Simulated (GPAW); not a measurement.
# Angle-resolved view of the (110) face of bcc Cs (4-atom slab), part 2 of 2

Wanted: the bands by layer, the work function or ionisation potential, and valence spectra of the (110) face of bcc Cs (4-atom slab). Spin–orbit coupling is left out of the bands unless a step names it.

GPAW 26.7.0; DFT, PBEsol, PAW datasets of GPAW, plane waves, scalar-relativistic.

So far, work function, upper face (eV): step 2 (relaxation) 2.10.

## 3. Bands by layer

The main run: bands along the zone's path, each state's share in the top and middle regions, the DOS and the planar potential.

Contents of run.py:

```python
import json
import numpy as np
from ase import Atoms
from ase.parallel import paropen
from gpaw import GPAW, PW, FermiDirac, Mixer, MixerDif, setup_paths

setup_paths.insert(0, '.')
atoms = Atoms(['Cs', 'Cs', 'Cs', 'Cs'],
              cell=[[5.254176, 0.0, 0.0], [-7.005568, 4.953685, 0.0], [0.0, 0.0, 25.870051]],
              scaled_positions=[[0.0, 0.0, 0.748744], [0.0, 0.5, 0.582915], [0.0, 0.0, 0.417085], [0.0, 0.5, 0.251256]],
              pbc=(True, True, True))
params = dict(mode=PW(420),
              xc='PBEsol',
              kpts={'size': (12, 12, 1), 'gamma': True},
              occupations=FermiDirac(0.05),
              nbands=-22,
              maxiter=200,
              txt='gs.txt',
              mixer=Mixer(0.05, 8, 80))
atoms.calc = calc = GPAW(**params)
atoms.get_potential_energy()
ef = calc.get_fermi_level()
nk, ns = len(calc.get_ibz_k_points()), calc.get_number_of_spins()
out = dict(free=atoms.get_potential_energy(force_consistent=True), ef=ef, nel=calc.get_number_of_electrons(), cell=atoms.cell[:], frac=atoms.get_scaled_positions(wrap=False),
           eig=[[calc.get_eigenvalues(k, s) for k in range(nk)] for s in range(ns)], forces=atoms.get_forces(apply_constraint=False))
out['v'] = calc.get_electrostatic_potential().mean(axis=(0, 1))
out['site_potential'] = calc.get_atomic_electrostatic_potentials()
dos = calc.dos(shift_fermi_level=False)
e = ef + np.arange(-30, 12, 0.05)
out['e'], out['dos'] = e - ef, dos.raw_dos(e, width=0.15)
kpts = [[0.5, 0.0, 0.0], [0.458333, 0.0, 0.0], [0.416667, 0.0, 0.0], [0.375, 0.0, 0.0], ..., [0.025, 0.025, 0.0]]  # list cut here
bands = calc.fixed_density(kpts=kpts, symmetry='off', txt='bands.txt', convergence={'bands': -5})
out['band_e'] = [[bands.get_eigenvalues(k, s) for k in range(len(kpts))] for s in range(ns)]
bands.write('bands.gpw', mode='all')
with paropen('out.json', 'w') as f:
    json.dump(out, f, default=lambda a: a.tolist())
```

Started as:

```
$ gpaw-setup -f PBEsol Cs > setup.log
$ OMP_NUM_THREADS=1 mpirun -n 4 gpaw python run.py > run.log
```

Numbers of over 12 decimals in the logs are rounded to 6 here.

Log:

```text
__  _  _
 | _ |_)|_||  |
 |__||  | ||/\| - 26.7.0

units:  Angstrom and eV
cores:  4
OpenMP: True

Versions:

Paths:

Git-hashes:

OMP_NUM_THREADS: 1

Environment variables:
  GPAW_CPUPY:          False
  GPAW_DEBUG:          False
  GPAW_MPI_BACKEND:    cgpaw
  GPAW_MPI_OPTIONS:    None
  GPAW_NO_C_EXTENSION: False
  GPAW_NO_GPU_MPI:     False
  GPAW_TRACE:          False
  GPAW_USE_GPUS:       False

Input parameters:
  mode=PW(ecut=420.0),
  kpts=MonkhorstPack(size=(12, 12, 1), gamma=True),
  maxiter=200,
  mixer=Pulay(name='pulay', nmaxold=8, beta=0.05, weight=80, sigma=0.015, g_ss=None),
  nbands=-22,
  occupations=Occupations(name='fermi-dirac', width=0.05, fixmagmom=False),
  xc=XC(name='PBEsol')

Diagonalizing LCAO Hamiltonian
Converting LCAO to pw mode

               Cs

         Cs

               Cs

         Cs

Atoms  # Å, Bohr magnetons
|   | symbol |         x |        y |         z |    initial magnetic moments |
|---|--------|-----------|----------|-----------|-----------------------------|
| 0 |     Cs |  0.000000 | 0.000000 | 19.370045 | ( 0.0000,  0.0000,  0.0000) |
| 1 |     Cs | -3.502784 | 2.476843 | 15.080041 | ( 0.0000,  0.0000,  0.0000) |
| 2 |     Cs |  0.000000 | 0.000000 | 10.790010 | ( 0.0000,  0.0000,  0.0000) |
| 3 |     Cs | -3.502784 | 2.476843 |  6.500006 | ( 0.0000,  0.0000,  0.0000) |

Unit cell  # Å
| periodic |         x |        y |         z |   lengths |     angles |
|----------|-----------|----------|-----------|-----------|------------|
|      yes |  5.254176 | 0.000000 |  0.000000 |  5.254176 |  90.000000 |
|      yes | -7.005568 | 4.953685 |  0.000000 |  8.580034 |  90.000000 |
|      yes |  0.000000 | 0.000000 | 25.870051 | 25.870051 | 144.735608 |

Number of symmetries: 2
Symmetry operations  # r_c * U_cc + t_c -> r_c
|   | kind |            matrix            |
|---|------|------------------------------|
| 0 |  E   |  1, 0, 0,  0, 1, 0,  0, 0, 1 |
| 1 |  C2  | -1, 0, 0,  0,-1, 0,  0, 0, 1 |

BZ-sampling:
  Number of BZ points: 144
  Number of IBZ points: 74

  Monkhorst-Pack size: [12, 12, 1]
  Monkhorst-Pack shift: [0.041667, 0.041667, 0.0]

K-points  # in reciprocal-cell coordinates
|     |                                coordinates |     weight |
|-----|--------------------------------------------|------------|
|   0 | ( -0.00000000,  -0.00000000,   0.00000000) | 0.00694444 |
|   1 | ( -0.00000000,   0.08333333,   0.00000000) | 0.01388889 |
|   2 | ( -0.00000000,   0.16666667,   0.00000000) | 0.01388889 |
|   3 | ( -0.00000000,   0.25000000,   0.00000000) | 0.01388889 |
|   4 | ( -0.00000000,   0.33333333,   0.00000000) | 0.01388889 |
|   5 | ( -0.00000000,   0.41666667,   0.00000000) | 0.01388889 |
|   6 | ( -0.00000000,   0.50000000,   0.00000000) | 0.00694444 |
|   7 | (  0.08333333,  -0.41666667,   0.00000000) | 0.01388889 |
|   8 | (  0.08333333,  -0.33333333,   0.00000000) | 0.01388889 |
|   9 | (  0.08333333,  -0.25000000,   0.00000000) | 0.01388889 |
| ... |                                            |            |
|  73 | (  0.50000000,   0.50000000,   0.00000000) | 0.00694444 |

Plane wave coefficients: 13204
Cutoff: 420.0 eV

Spin-components: 1 (collinear spins)
Bands:           40
Projectors:      20
Spin-degeneracy: 2
Datatype:        complex128

  Storage: CPU
  Wave functions: 622_831_360 bytes (155_707_840 per core)
  Projectors: 280_274_112 bytes (70_068_528 per core)

Parallelization:
  kpt:    4
  domain: 1
  band:   1

Density:
  Valence electrons: 36.0
  Components: 1
  Grid points: [ 25  42 125]
  Charge: 0.0  # |e|

Potential:
  Grid points: [ 25  42 125]

species:
  Cs:
    name:    Caesium
    Z:       55.0
    valence: 9
    core:    46
    charge:  0.0  # [|e|]
    compensation charges:
      type: gauss
      rc: 0.33  # [Å]
      lmax: 2
    cutoffs:
      filter: 2.06  # [Å]
      core: 2.51  # [Å]
    projectors
    | kind |    occ | energy [eV] | rcut [Å] |
    |------|--------|-------------|----------|
    |   5s |  2.000 |     -26.762 |    1.164 |
    |   6s |  1.000 |      -2.083 |    1.164 |
    |   5p |  6.000 |     -13.550 |    1.058 |
    |    p |        |      13.661 |    1.058 |
    |    d |        |       0.000 |    1.058 |

    Using partial waves for Cs as LCAO basis

Reference energy: -846860.277810  # eV

eigensolver:
  PPCG
  Converge bands: occupied
  niter=2

density mixing:
  Pulay-Mixer
  Linear mixing parameters: 0.05
  Old densities: 8
  Fourier metric: weight=80, sigma=0.015

occupation numbers:
  Fermi-Dirac:
    width: 0.0500  # eV

poisson solver:
  ecut: 3360.0  # eV

xc functional:
  name: PBEsol with 2 nearest neighbor stencil

Initialization done in: 3.337 s

convergence criteria:
- Maximum [total energy] change in last 3 cyles: 0.0005 eV / valence electron
- Maximum integral of absolute [dens]ity change: 0.0001 electrons / valence electron
- Maximum integral of absolute [eigenst]ate change: 4e-08 eV^2 / valence electron
maximum number of iterations: 200

SCF iterations
|iter     |     time |      energy | eigst |  dens |
|---------|----------|-------------|-------|-------|
|iter:   1|       0s |   -4.763358 | +0.16 |       |
|iter:   2|      22s |   -4.730872 | -1.83 | -1.03 |
|iter:   3|      44s |   -3.648016 | -1.88 | -1.07 |
|iter:   4|      66s |   -3.466106 | -2.58 | -1.41 |
|iter:   5|      88s |   -3.417192 | -2.98 | -1.60 |
|iter:   6|     109s |   -3.415880 | -4.30 | -1.64 |
|iter:   7|     131s |   -3.405797c| -3.43 | -1.66 |
|iter:   8|     153s |   -3.406460c| -4.06 | -2.17 |
|iter:   9|     175s |   -3.405877c| -4.71 | -2.42 |
|iter:  10|     196s |   -3.405915c| -5.98 | -2.74 |
|iter:  11|     218s |   -3.406014c| -5.87 | -2.80 |
|iter:  12|     240s |   -3.406021c| -7.09 | -3.26 |
|iter:  13|     262s |   -3.406034c| -7.01 | -3.33 |
|iter:  14|     283s |   -3.406038c| -7.39 | -3.64 |
|iter:  15|     305s |   -3.406038c| -7.84c| -3.74 |
|iter:  16|     327s |   -3.406040c| -7.48c| -3.85 |
|iter:  17|     337s |   -3.406040c| -8.11c| -4.47c|

Converged in 17 steps
SCF loop duration: 356.959 s (20.998 s/step)
Energy contributions relative to reference atoms: (reference = -846860.277810)

Energy contributions:
  Kinetic:           1.881440
  Coulomb:          -1.046260
  Zero:             -0.163069
  External:          0.000000
  Xc:               -4.056377
  Entropy:          -0.043550
  Spinorbit:         0.000000
  ----------------------------
  Free energy:      -3.427815
  Extrapolated:     -3.406040

dipole moment: (-39.491812, -55.849883, -0.000088)  # |e|*Ang

Fermi level: 0.691
Eigenvalues  # (at kpt = [-0.000, -0.000, 0.000])
| band index |      eig [eV] | occ [0-2] |
|------------|---------------|-----------|
|          0 |       -23.321 |     2.000 |
|        ... |               |           |
|         12 |        -9.881 |     2.000 |
|         13 |        -9.864 |     2.000 |
|         14 |        -9.852 |     2.000 |
|         15 |        -9.851 |     2.000 |
|         16 |        -0.917 |     2.000 |
|         17 |        -0.615 |     2.000 |
|         18 |        -0.132 |     2.000 |
|         19 |         0.413 |     1.992 |
|         20 |         1.399 |     0.000 |
|         21 |         1.628 |     0.000 |
|         22 |         1.980 |     0.000 |
|         23 |         2.367 |     0.000 |
|         24 |         2.487 |     0.000 |
|         25 |         2.554 |     0.000 |
|         26 |         2.754 |     0.000 |
|         27 |         2.898 |     0.000 |
|        ... |               |           |
|         39 |         4.240 |     0.000 |

No gap
No difference between direct/indirect transitions

Forces  # eV/Ang
|       x |       y |        z |
|---------|---------|----------|
| 0.00000 | 0.00000 | -0.01767 |  # Cs   0
| 0.00000 | 0.00000 |  0.00354 |  # Cs   1
| 0.00000 | 0.00000 | -0.00362 |  # Cs   2
| 0.00000 | 0.00000 |  0.01782 |  # Cs   3

Force computation time: 0.886  # s
```

Run time: 11 min. Hardware: 4 MPI ranks of Arm Neoverse V1, shared host; 45 min of CPU time.

This step gave:

```
free energy               : -3.428 eV
Fermi energy              : 0.6908 eV
work function, upper face : 2.102 eV
work function, lower face : 2.102 eV
DOS at the Fermi level    : 5.262 states/eV/cell
```

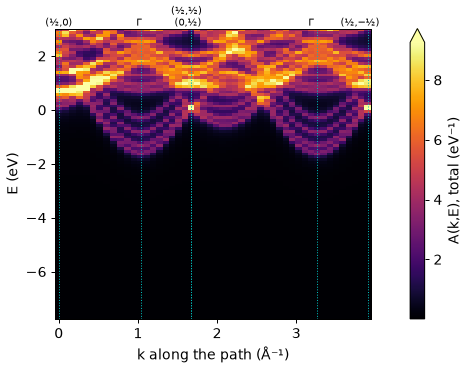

A(k,E), total over k along the path and E. Zero: Fermi level.

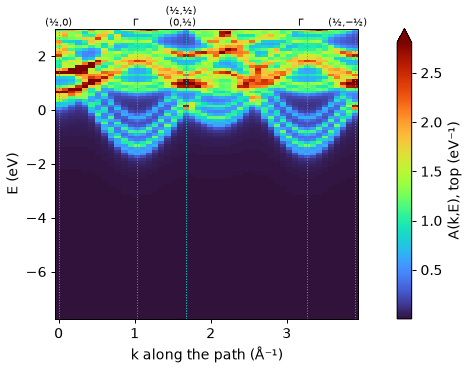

A(k,E), top over k along the path and E. Zero: Fermi level.

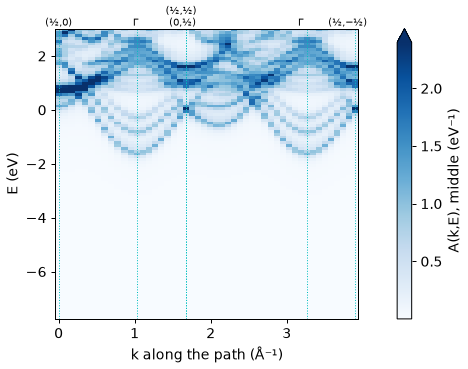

A(k,E), middle over k along the path and E. Zero: Fermi level.

Peaks of A(k,E) at the labelled points: for each region the eleven nearest the zero at most, each over 6 % of that point's highest, and the highest may be left out; weight and spread sum the levels within three half widths or 0.3 eV, so near peaks share levels. Peaks of the spectral function, the first 40 of 106 rows:

| point | weight on | E (eV) | A (1/eV) | weight near the peak | rms spread of levels (eV) |
| --- | --- | --- | --- | --- | --- |
| (½,0) | total | 0.14 | 4.142 | 2 | 0.138 |
| (½,0) | total | 0.42 | 5.494 | 5 | 0.212 |
| (½,0) | total | 0.68 | 13.53 | 6 | 0.13 |
| (½,0) | total | 1.4 | 7.283 | 2 | 0.005 |
| (½,0) | total | 1.74 | 4.828 | 2 | 0.146 |
| (½,0) | total | 2.04 | 8.229 | 4 | 0.166 |
| (½,0) | total | 2.52 | 7.511 | 3 | 0.135 |
| (½,0) | total | 2.82 | 7.322 | 3 | 0.137 |
| (½,0) | top | 0.14 | 0.819 | 0.552 | 0.127 |
| (½,0) | top | 0.42 | 1.711 | 1.184 | 0.19 |
| (½,0) | top | 0.68 | 3.015 | 1.388 | 0.138 |
| (½,0) | top | 1.4 | 3.298 | 0.974 | 0.005 |
| (½,0) | top | 1.74 | 1.072 | 0.476 | 0.137 |
| (½,0) | top | 2.04 | 2.501 | 1.077 | 0.142 |
| (½,0) | top | 2.5 | 2.248 | 1.104 | 0.196 |
| (½,0) | top | 2.82 | 1.773 | 0.711 | 0.14 |
| (½,0) | middle | 0.14 | 1.259 | 0.394 | 0.093 |
| (½,0) | middle | 0.68 | 3.477 | 1.552 | 0.103 |
| (½,0) | middle | 1.74 | 1.435 | 0.449 | 0.101 |
| (½,0) | middle | 2.06 | 1.329 | 0.505 | 0.081 |
| (½,0) | middle | 2.2 | 1.238 | 0.565 | 0.137 |
| (½,0) | middle | 2.54 | 1.751 | 0.729 | 0.129 |
| (½,0) | middle | 2.82 | 1.61 | 0.835 | 0.141 |
| Γ | total | -1.6 | 3.605 | 2 | 0.151 |
| Γ | total | -1.3 | 3.687 | 1 | 0 |
| Γ | total | -0.82 | 3.535 | 1 | 0 |
| Γ | total | -0.28 | 3.458 | 1 | 0 |
| Γ | total | 0.72 | 4.023 | 2 | 0.114 |
| Γ | total | 0.94 | 4.213 | 2 | 0.114 |
| Γ | total | 1.3 | 4.119 | 1 | 0 |
| Γ | total | 1.82 | 7.854 | 4 | 0.14 |
| Γ | total | 2.08 | 6.201 | 5 | 0.215 |
| Γ | total | 2.2 | 6.267 | 3 | 0.129 |
| Γ | total | 2.38 | 6.314 | 4 | 0.158 |
| Γ | top | -1.6 | 0.679 | 0.528 | 0.14 |
| Γ | top | -1.3 | 1.257 | 0.361 | 0 |
| Γ | top | -0.82 | 1.121 | 0.323 | 0 |
| Γ | top | -0.28 | 0.676 | 0.187 | 0 |
| Γ | top | 0.72 | 1.276 | 0.685 | 0.114 |
| Γ | top | 0.94 | 1.455 | 0.685 | 0.114 |

The planar mean, electrostatic potential oscillates, so the rows of the table below give means over windows of 2 Å about each position, cut where the curve ends. Its maxima inside the range that stand out by 2 % of the span (Å: eV): 8.6: 1.84, 12.9: 1.83, 17.3: 1.84. Its minima: 6.5: -11.9, 10.8: -11.7, 15.1: -11.7, 19.4: -11.9.

From the Fermi level. Table of planar mean, electrostatic potential by z; means over each step:

| z (Å) | planar mean, electrostatic potential (eV) |
| --- | --- |
| 0 | 2.10 |
| 2 | 2.08 |
| 4 | 1.71 |
| 6 | -5.16 |
| 8 | 0.452 |
| 10 | -3.62 |
| 12 | -0.920 |
| 14 | -1.74 |
| 16 | -2.81 |
| 18 | -0.0754 |
| 20 | -4.68 |
| 22 | 1.77 |
| 24 | 2.08 |

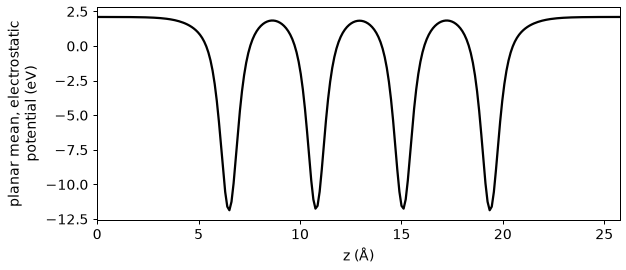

Planar mean, electrostatic potential, plotted against z.

The DOS has structure finer than the step of the table below, so its rows give means over 2 eV, whole bins alone (the curve runs from -24 to 2.5 eV). Peaks (eV: height): -10.7: 54.1, 1.0: 14.2.

The DOS by E, zero at the Fermi level; means over each step:

| E (eV) | DOS (states/eV/cell) |
| --- | --- |
| -14 | 0 |
| -12 | 0.371 |
| -10 | 11.6 |
| -8 | 0 |
| -6 | 0 |
| -4 | 0 |
| -2 | 0.386 |
| 0 | 5.39 |

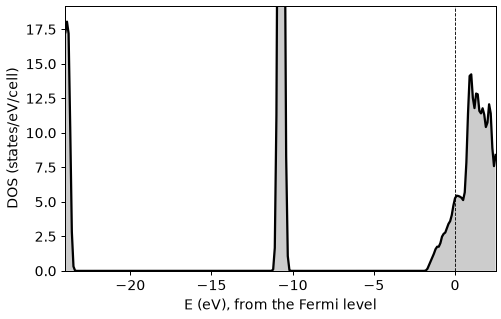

DOS against E. The peaks of deep states run off the scale.

Electrostatic potential energy averaged over the atom's compensation charge by atom:

| atom | electrostatic potential energy averaged over the atom's compensation charge (eV) |
| --- | --- |
| Cs1 | -196 |
| Cs2 | -196 |
| Cs3 | -196 |
| Cs4 | -196 |

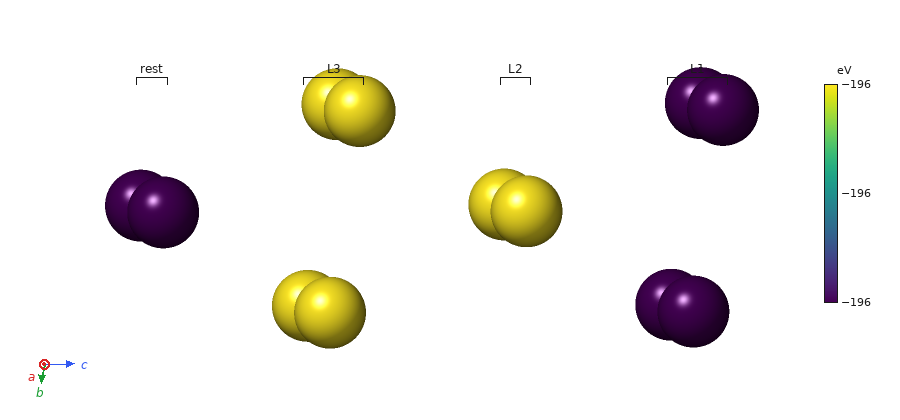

Atoms coloured by electrostatic potential energy averaged over the atom's compensation charge. Some periodic images of atoms are drawn too.

States with weight above 0.08 nearest the zero at (½,0) of the zone, within the window kept, -1.6 to 3.0 eV (levels that the program groups as degenerate share a row):

| E (eV) | weight, total | weight, top | weight, middle |
| --- | --- | --- | --- |
| 0.13 | 1.00 | 0.17 | 0.34 |
| 0.41 | 1.00 | 0.38 | 0.05 |
| 0.66 | 1.00 | 0.17 | 0.37 |
| 0.66 | 1.00 | 0.34 | 0.18 |
| 0.67 | 1.00 | 0.12 | 0.35 |
| 0.72 | 1.00 | 0.27 | 0.06 |
| 0.84 | 1.00 | 0.10 | 0.54 |
| 1.40 | 1.00 | 0.48 | 0.00 |
| 1.41 | 1.00 | 0.49 | 0.00 |
| 1.75 | 1.00 | 0.15 | 0.39 |

States with weight above 0.08 nearest the zero at Γ of the zone, within the window kept, -1.6 to 3.0 eV (levels that the program groups as degenerate share a row):

| E (eV) | weight, total | weight, top | weight, middle |
| --- | --- | --- | --- |
| -1.61 | 1.00 | 0.17 | 0.35 |
| -1.31 | 1.00 | 0.36 | 0.04 |
| -0.82 | 1.00 | 0.32 | 0.28 |
| -0.28 | 1.00 | 0.19 | 0.23 |
| 0.71 | 1.00 | 0.32 | 0.11 |
| 0.94 | 1.00 | 0.37 | 0.10 |
| 1.29 | 1.00 | 0.21 | 0.22 |
| 1.68 | 1.00 | 0.21 | 0.27 |
| 1.80 | 1.00 | 0.40 | 0.06 |
| 1.86 | 1.00 | 0.28 | 0.22 |

States with weight above 0.08 nearest the zero at (0,½) of the zone, within the window kept, -1.6 to 3.0 eV (levels that the program groups as degenerate share a row):

| E (eV) | weight, total | weight, top | weight, middle |
| --- | --- | --- | --- |
| 0.02 | 2.00 | 0.22 | 0.89 |
| 0.13 | 2.00 | 0.74 | 0.06 |
| 0.90 | 2.00 | 0.68 | 0.46 |
| 1.06 | 2.00 | 0.65 | 0.41 |
| 1.32 | 2.00 | 0.54 | 0.24 |
| 1.59 | 2.00 | 0.21 | 0.81 |
| 2.05 | 2.00 | 0.84 | 0.02 |

States with weight above 0.08 nearest the zero at (½,½) of the zone, within the window kept, -1.6 to 3.0 eV (levels that the program groups as degenerate share a row):

| E (eV) | weight, total | weight, top | weight, middle |
| --- | --- | --- | --- |
| 0.02 | 2.00 | 0.22 | 0.89 |
| 0.13 | 2.00 | 0.74 | 0.06 |
| 0.90 | 2.00 | 0.68 | 0.46 |
| 1.06 | 2.00 | 0.65 | 0.41 |
| 1.32 | 2.00 | 0.54 | 0.24 |
| 1.59 | 2.00 | 0.21 | 0.81 |
| 2.05 | 2.00 | 0.84 | 0.02 |

The largest force component on a free atom is 0.018 eV/Å, so the atoms are at rest for these settings too.

## 4. Outcome

| Item | Value |
| --- | --- |
| work function | 2.10 eV |

The Fermi level of the (110) face of bcc Cs (4-atom slab) lies 2.10 eV below the vacuum. Small or evenly spaced maxima in the DOS and spectra can be ripples of the k-mesh or the slab's few quantum-well levels. Spin–orbit coupling is left out, which matters for the heavy atoms here. The slab's own atoms span 12.9 Å, so bulk bands appear as a few quantum-well levels, and states of the two faces can mix.

[Logs are printed without paths, hosts, clocks, repeated set-up lines and the standing remarks that a program may print on its own settings, such as how far it seeks lower states.]

[Hosts, paths, dates, database ids (printed as entryN), source tags and the programs' standing remarks are cut or masked in the printed files.]

[Maps of the electrostatic potential energy from the unnamed code leave out the sawtooth potential of an applied field or a dipole correction, so their vacuum need not be flat; work functions include it.]
